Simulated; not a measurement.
**MnS (Pm-3m): check of PAW against all-electron LAPW in Python**

How well does PAW follow the all-electron answer for MnS (Pm-3m)? Wanted for MnS (Pm-3m): a check of PAW against all-electron LAPW.

Program: an electronic-structure code, driven from Python. The levels of theory stand in the script. These are calculated values, not measurements.

### Step 1. The structure

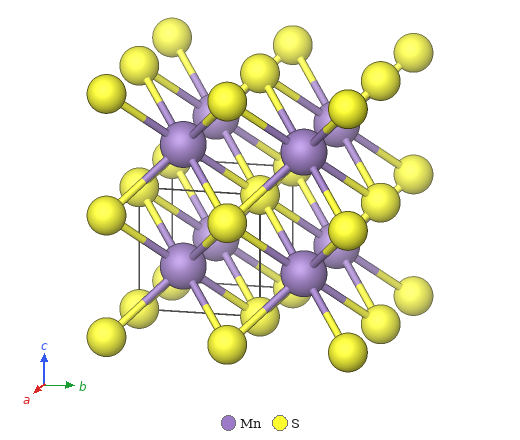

The structure that the script starts from, seen slightly off an axis (manganese light purple, sulfur yellow). 2×2×2 cells are drawn. Atoms on cell faces are repeated.

No structure file is read: the coordinates are typed or built in the script.

### Step 2. The code

The input, mns_paw_lapw.py:

```python
import dft as az
import numpy as np


def count_gap(report):
    # lowest empty less highest filled band, counting bands; zero where they overlap
    return max(report.get('gap_by_band_count_ev') or 0.0, 0.0)

lattice = az.Lattice.of(
    (3.09904, 0.0, 0.0),
    (0.0, 3.09904, 0.0),
    (0.0, 0.0, 3.09904),
)
sites = [
    ('Mn', (0.5, 0.5, 0.5)),
    ('S', (0.0, 0.0, 0.0)),
]
cell = az.Crystal(lattice=lattice)
for symbol, position in sites:
    cell = cell.atom(symbol, position)
cell = cell.moments(Mn=4)

model = (
    cell.calculation()
    .functional('LDA')
    .kpoints(7)
    .occupations('cold', width=0.1)
    .spin('collinear')
    .stress()
    .forces()
    .band_table()
)
variants = {
    'PAW': model.pseudopotentials('paw'),
    'LAPW': model.pseudopotentials('all_electron', lapw=True),
}
rows = []
for label, variant in variants.items():
    r = variant.run(threads=1).report
    levels = np.array(r['eigenvalues_ev'][0]) - r['fermi_energy_ev']
    print(label, 'levels at the first k-point near E_F:', np.round(levels[np.abs(levels) < 5], 3))
    rows.append((label, r['n_electrons'], np.trace(r['stress_gpa']) / 3, count_gap(r), r['magnetization_mub']))
print('     treatment  electrons in bands           P GPa  gap by band count eV      moment muB')
for row in rows:
    print(f'{str(row[0]):>14s}  {row[1]:18.1f}  {row[2]:14.3f}  {row[3]:20.3f}  {row[4]:14.3f}')
```

### Step 3. The calls as engine input

The engine receives this input (first run):

```yaml
crystal:
  lattice:
    - [3.09904, 0.0, 0.0]
    - [0.0, 3.09904, 0.0]
    - [0.0, 0.0, 3.09904]
  atoms:
    - { symbol: Mn, position: [0.5, 0.5, 0.5] }
    - { symbol: S, position: [0.0, 0.0, 0.0] }
kpoints:
  mp_grid:
    grid: [7, 7, 7]
hamiltonian:
  xc: lda
  pseudopotentials:
    kind: paw
magnetization:
  spin_polarized: true
  per_species:
    Mn: 4.0
scf:
  occupations:
    method: cold
    width: 0.1
output:
  forces: true
  stress: true
  eigenvalues: true
```

### Step 4. Launch

Run with:

```
python mns_paw_lapw.py
```

Standard output:

```text
DeckWarning: basis.ecutwfc = 420 eV, auto-derived from the records' recommended cutoffs: set by Mn (normal level)
PAW levels at the first k-point near E_F: [-3.263 -3.263 -1.773 -1.773 -1.773 -1.765 -1.765 -1.765  1.916]
LAPW levels at the first k-point near E_F: [-3.262 -3.262 -1.773 -1.773 -1.773 -1.764 -1.764 -1.764  1.92 ]
     treatment  electrons in bands           P GPa  gap by band count eV      moment muB
           PAW                21.0         -18.248                 0.000           3.208
          LAPW                29.0         -18.256                 0.000           3.205
```

(Warnings from the package without file and line.)

Run time: 17 s. Hardware: 1 thread of Arm Neoverse V1, shared host; peak memory 0.47 GiB.

### Step 5. Inputs of later runs

The engine's inputs for the other runs:

Run 2, against run 1:

```diff
@@ -15 +15,2 @@
-    kind: paw
+    kind: all_electron
+    lapw: {}
```

### Step 6. What each run gave

From the records of these 2 runs:

| run | potentials | energy (eV/atom) | pressure (GPa) | moment (μB/cell) | SCF cycles | CPU time (s) |
| --- | --- | --- | --- | --- | --- | --- |
| 1 | paw | -2355.2964 | -18.25 | 3.21 | 14 | 2.6 |
| 2 | all_electron | -21150.3437 | -18.26 | 3.21 | 14 | 14 |

Energies are free energies F = E - TS of the smeared occupations. Totals under unlike functionals or potentials can't be compared directly.

### Step 7. Summary of results

```
              quantity     value
         runs compared         2
difference in pressure  0.01 GPa
```

In words: PAW gives -18.248 GPa and LAPW -18.256 GPa, 0.008 GPa apart. They took 2.6 and 13.9 s of processor time. Reading the output:
- For a metal this k-point mesh is coarse: on a finer one energies can move by several to tens of meV an atom and pressures by half a GPa or more, differences at one mesh by less.
- With one magnetic atom the cell can hold only ferromagnetic order.
- Without a Hubbard U or exact exchange, semilocal functionals often make such 3d compounds metallic or too weakly gapped.
- At these settings the cell as given stands under about -18 GPa, so it isn't at this functional's equilibrium volume.
- This cell is a computed structure, which may not be the phase found in nature.
- Pressure is positive in compression; the treatments may keep other shells as core, so totals and counts of electrons can differ.
